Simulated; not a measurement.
## MnSi (P2_13): coupling and resistivity by level of theory

Wanted: the spread of λ and resistivity of MnSi (P2_13) over levels of theory. The first relaxation steps of the session are not shown, so no cell shown is the starting entry, unless a step says so.

Main program and level: unnamed code; DFT PBE, scalar-relativistic, plane waves, PAW; PAW set soft_1, in the first sound run; inputs show where later runs differ.

**What experiment says.**

For MnSi (high quality single crystalline plate about 100 micrometre thick, RRR about 100, literature value), “MnSi-nanostructures obtained from thin films: magnetotransport and Hall effect” (2017, arxiv:1706.04046) quotes earlier work: resistivity at 300 K (longitudinal resistivity at room temperature) 180 μΩ cm.

For MnSi (bulk crystal), “Helical magnetic order and Fermi surface nesting in non-centrosymmetric ScFeGe” (2020, arxiv:2009.14387) quotes earlier work: Sommerfeld coefficient γ (linear coefficient of specific heat, quoted for comparison) 32 mJ/(mol K²).

## Step 1: The cell after earlier relaxation steps

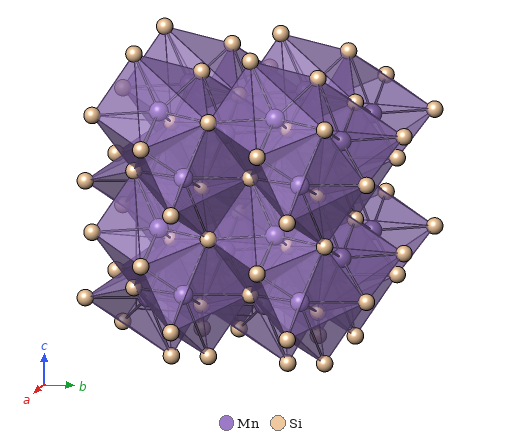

Start, viewed slightly off an axis; manganese light purple, silicon light orange. 2×2×2 cells are drawn. Some periodic images of atoms are drawn too.

## Step 2: Tight relaxation

Phonons are second derivatives about the minimum, so the remaining forces must be small: the thresholds are tightened. Earlier relaxation steps are not shown.

Input file input.yaml:

```yaml
crystal:
  lattice:
    - [4.518337419, 0.0, 0.0]
    - [0.0, 4.518337419, 0.0]
    - [0.0, 0.0, 4.518337419]
  atoms:
    - { symbol: Mn, position: [0.1364155457, 0.1364155457, 0.1364155457], spin: 1.08 }
    - { symbol: Mn, position: [0.3635844543, 0.8635844543, 0.6364155457], spin: 1.08 }
    - { symbol: Mn, position: [0.6364155457, 0.3635844543, 0.8635844543], spin: 1.08 }
    - { symbol: Mn, position: [0.8635844543, 0.6364155457, 0.3635844543], spin: 1.08 }
    - { symbol: Si, position: [0.8451800912, 0.8451800912, 0.8451800912] }
    - { symbol: Si, position: [0.6548199088, 0.1548199088, 0.3451800912] }
    - { symbol: Si, position: [0.3451800912, 0.6548199088, 0.1548199088] }
    - { symbol: Si, position: [0.1548199088, 0.3451800912, 0.6548199088] }
kpoints:
  mp_grid: { grid: [6, 6, 6] }
hamiltonian:
  xc: pbe
  pseudopotentials: { kind: paw, paw: { folder: soft_1 } }
scf:
  occupations: { method: gaussian, width: 0.15 }
output:
  forces: true
  stress: true
  eigenvalues: true
  populations: true
magnetization:
  spin_polarized: true
relax:
  adjacent_minimum: "off"
  f_tol: 0.001
  max_steps: 60
  cell: { stress_tol: 0.01 }
```

The run is started by

```console
dft run input.yaml --threads 8 --pin off --max-ram 20480MiB --backend cpu --events-out ev --progress --plain --runs-dir out
```

Numbers of over 12 decimals in the logs are rounded to 6 here.

The log of the run:

```text
[the first part of the log is left out]
       -0.000000      -0.000000       0.000228
  P = ⅓ Tr σ = 0.0002 GPa (0.002 kbar)
--- Band table (eV; the first three rows and the last of 48) ---
  k-point 0 ↑: bands = ["-63.4971", "-63.4703", "-63.4703", "-63.4703", "-32.3532", "-32.3532", "-32.3532", "-32.2786", "-32.2786", "-32.2741", "-32.2741", "-32.2741", "-32.1872", "-32.1872", "-32.1872", "-32.1266", "3.0877", "8.1518", "8.1518", "8.1518", "11.0719", "11.0719", "11.0719", "12.4373", "12.4373", "12.4373", "12.9707", "13.2590", "13.2590", "13.5294", "13.5294", "13.5294", "14.0674", "14.0674", "14.0674", "15.6301", "15.6301", "15.6301", "15.6989", "15.6989", "16.7852", "16.7852", "16.7852", "18.9949", "18.9949", "18.9949", "19.7278", "19.7278", "20.1862"]
  k-point 1 ↑: bands = ["-63.4958", "-63.4746", "-63.4699", "-63.4677", "-32.3680", "-32.3582", "-32.3339", "-32.2854", "-32.2838", "-32.2738", "-32.2728", "-32.2617", "-32.1895", "-32.1882", "-32.1820", "-32.1304", "3.2888", "7.1759", "8.2611", "8.8438", "10.4765", "11.1942", "11.6260", "11.8292", "12.0753", "12.8901", "13.2014", "13.2690", "13.4215", "13.5060", "13.5564", "13.5943", "13.9208", "14.0520", "14.3231", "15.3829", "15.4335", "15.6452", "15.7054", "15.9261", "16.5135", "16.7150", "17.2145", "18.4660", "18.7121", "19.0165", "19.0320", "19.9644", "20.4405"]
  k-point 2 ↑: bands = ["-63.4919", "-63.4803", "-63.4687", "-63.4670", "-32.3755", "-32.3679", "-32.3138", "-32.2917", "-32.2910", "-32.2771", "-32.2638", "-32.2546", "-32.1906", "-32.1899", "-32.1715", "-32.1412", "3.8776", "5.9705", "8.5745", "9.2782", "10.1871", "11.2139", "11.3454", "11.6606", "12.3376", "12.5933", "13.3498", "13.3849", "13.4921", "13.5368", "13.6632", "13.7424", "13.8736", "14.1803", "14.4054", "14.9972", "15.3552", "15.5100", "15.7542", "15.9869", "16.3091", "16.5218", "17.6704", "18.1953", "18.2358", "18.4620", "19.4843", "20.3670", "20.8414"]
  k-point 23 ↓: bands = ["-62.3757", "-62.3757", "-62.3757", "-62.3757", "-31.3589", "-31.3589", "-31.3589", "-31.3589", "-31.1480", "-31.1480", "-31.1480", "-31.1480", "-31.0472", "-31.0472", "-31.0472", "-31.0472", "7.0378", "7.0378", "7.0378", "7.0378", "9.8264", "9.8264", "9.8264", "9.8264", "13.8193", "13.8193", "13.8193", "13.8193", "14.0847", "14.0847", "14.0847", "14.0847", "16.0438", "16.0438", "16.0438", "16.0438", "16.2166", "16.2166", "16.2166", "16.2166", "17.2633", "17.2633", "17.2633", "17.2633", "21.3668", "21.3668", "21.3668", "21.3668", "22.2074"]
--- Relaxed structure (3 steps of the walk, 3 accepted, 1 SCFs on fresh bases) ---
  F+E_penalty+E_count = -18142.30010276 eV   max|allowed force component| = 9.702e-5 eV/Å   (the final SCF, on the basis selected at the relaxed cell)
  cell:  # Å, volume = 92.2087 Å³
    - [4.517768, 0, 0]
    - [0, 4.517768, 0.0]
    - [0, 0.0, 4.517768]
  atoms:
    - { symbol: Mn, position: [0.136434, 0.136434, 0.136434] }
    - { symbol: Mn, position: [0.363566, 0.863566, 0.636434] }
    - { symbol: Mn, position: [0.636434, 0.363566, 0.863566] }
    - { symbol: Mn, position: [0.863566, 0.636434, 0.363566] }
    - { symbol: Si, position: [0.845164, 0.845164, 0.845164] }
    - { symbol: Si, position: [0.654836, 0.154836, 0.345164] }
    - { symbol: Si, position: [0.345164, 0.654836, 0.154836] }
    - { symbol: Si, position: [0.154836, 0.345164, 0.654836] }
--- Löwdin populations: 8 sites ---
  site symbol       q [e]    m [muB]
     0     Mn     14.5915     1.0569
     1     Mn     14.5915     1.0569
     2     Mn     14.5915     1.0569
     3     Mn     14.5915     1.0569
     4     Si      4.1625    -0.0958
     5     Si      4.1625    -0.0958
     6     Si      4.1625    -0.0958
     7     Si      4.1625    -0.0958
  spilling = 0.012945 (of n_electrons = 76.000000)
```

The job ended after 17 s (8 threads of Arm Neoverse V2, shared host; peak memory 0.59 GiB).

Little changed from the start: no atom moved by 0.005 Å and no cell edge by 0.1 %.

Numbers from this step:

- magnetization: 3.833 μB
- absolute magnetization: 4.431 μB
- site moments: 0.9661, 0.9661, 0.9661, 0.9661, -0.03755, -0.03755, -0.03755, -0.03755 μB
- pressure: 2.28e-4 GPa
- volume per atom: 11.53 Å³/atom
- metallic on mesh: yes
- gap on the k-mesh: 0 eV

The largest force is now 9.7e-5 eV/Å and the largest stress component 2.3e-4 GPa.

## Step 3: Relaxing tightly for phonons (LDA, PAW)

The cell is relaxed at this level, with tight thresholds.

This step: DFT LDA, scalar-relativistic, plane waves, PAW; PAW set soft_1.

input.yaml: that of step 2 with these lines changed.

```diff
@@ -17,4 +17,4 @@
 hamiltonian:
-  xc: pbe
-  pseudopotentials: { kind: paw, paw: { folder: soft_1 } }
+  xc: lda
+  pseudopotentials: { kind: paw, paw: { folder: soft_1 }, xc_functional: pbe }
 scf:
```

The log of the run:

```text
[the first part of the log is left out]
       -0.000000       0.000000      -0.000500
  P = ⅓ Tr σ = -0.0005 GPa (-0.005 kbar)
--- Band table (eV; the first three rows and the last of 48) ---
[...]
--- Relaxed structure (8 steps of the walk, 8 accepted, 2 SCFs on fresh bases) ---
[...]
cell:  # Å, volume = 86.8240 Å³
    - [4.428058, 0, 0]
    - [0, 4.428058, 0]
    - [0, 0, 4.428058]
  atoms:
    - { symbol: Mn, position: [0.137324, 0.137324, 0.137324] }
    - { symbol: Mn, position: [0.362676, 0.862676, 0.637324] }
    - { symbol: Mn, position: [0.637324, 0.362676, 0.862676] }
    - { symbol: Mn, position: [0.862676, 0.637324, 0.362676] }
    - { symbol: Si, position: [0.845397, 0.845397, 0.845397] }
    - { symbol: Si, position: [0.654603, 0.154603, 0.345397] }
    - { symbol: Si, position: [0.345397, 0.654603, 0.154603] }
    - { symbol: Si, position: [0.154603, 0.345397, 0.654603] }
--- Löwdin populations: 8 sites ---
  site symbol       q [e]    m [muB]
     0     Mn     14.6486     0.6721
     1     Mn     14.6486     0.6721
     2     Mn     14.6486     0.6721
     3     Mn     14.6486     0.6721
     4     Si      4.1100    -0.0499
     5     Si      4.1100    -0.0499
     6     Si      4.1100    -0.0499
     7     Si      4.1100    -0.0499
  spilling = 0.012707 (of n_electrons = 76.000000)
```

It took 38 s on 8 threads; peak memory 0.58 GiB; 4.6 min of CPU time.

The steps of the relaxation:

| step | energy less that of the first step (eV) | largest force component (eV/Å) | pressure (GPa) | volume (Å³) |
| --- | --- | --- | --- | --- |
| 1 | 0.0000 | 0.0728 | -12.52 | 92.24 |
| 2 | -0.1977 | 0.0382 | -4.81 | 88.68 |
| 3 | -0.2278 | 0.0006 | 0.61 | 86.62 |
| 4 | -0.2277 | 0.0208 | -0.23 | 86.91 |
| 5 | -0.2280 | 0.0021 | 0.01 | 86.83 |
| 6 | -0.2280 | 0.0019 | 0.01 | 86.84 |
| 7 | -0.2280 | 0.0000 | 0.00 | 86.84 |
| 8 | -0.2224 | 0.0003 | -0.04 | 86.84 |
| 9 | -0.2224 | 0.0000 | 0.00 | 86.82 |
| 10 | -0.2224 | 0.0000 | 0.00 | 86.82 |

The log counts 2 steps on a newly chosen plane-wave basis, not all of them marked here; energy and pressure can jump at such steps.

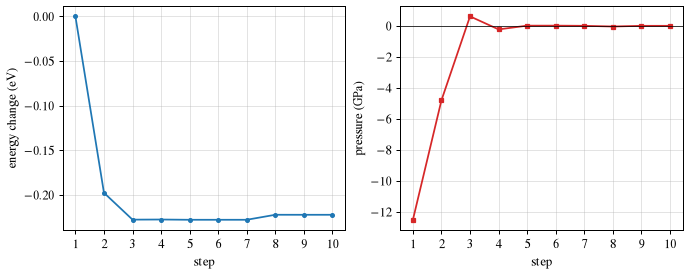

Energy and pressure along the relaxation.

| conventional cell, symmetrised | before | after | change |
| --- | --- | --- | --- |
| a (Å) | 4.518 | 4.428 | -2.0 % |
| b (Å) | 4.518 | 4.428 | -2.0 % |
| c (Å) | 4.518 | 4.428 | -2.0 % |
| volume (Å³/atom) | 11.53 | 10.85 | -5.9 % |

Numbers from this step:

```
magnetization          : 2.487 μB
absolute magnetization : 2.756 μB
site moments           : 0.6076, 0.6076, 0.6076, 0.6076, -0.01664, -0.01664, -0.01664, -0.01664 μB
pressure               : -5.00e-4 GPa
volume per atom        : 10.85 Å³/atom
```

The largest force is now 9.5e-6 eV/Å and the largest stress component 5.0e-4 GPa, small enough for phonons.

[end of part 1 of 5]

[Logs are printed without paths, hosts, clocks, repeated set-up lines and the standing remarks that a program may print on its own settings, such as how far it seeks lower states.]

[Hosts, paths, dates, database ids (printed as entryN), source tags and the programs' standing remarks are cut or masked in the printed files.]
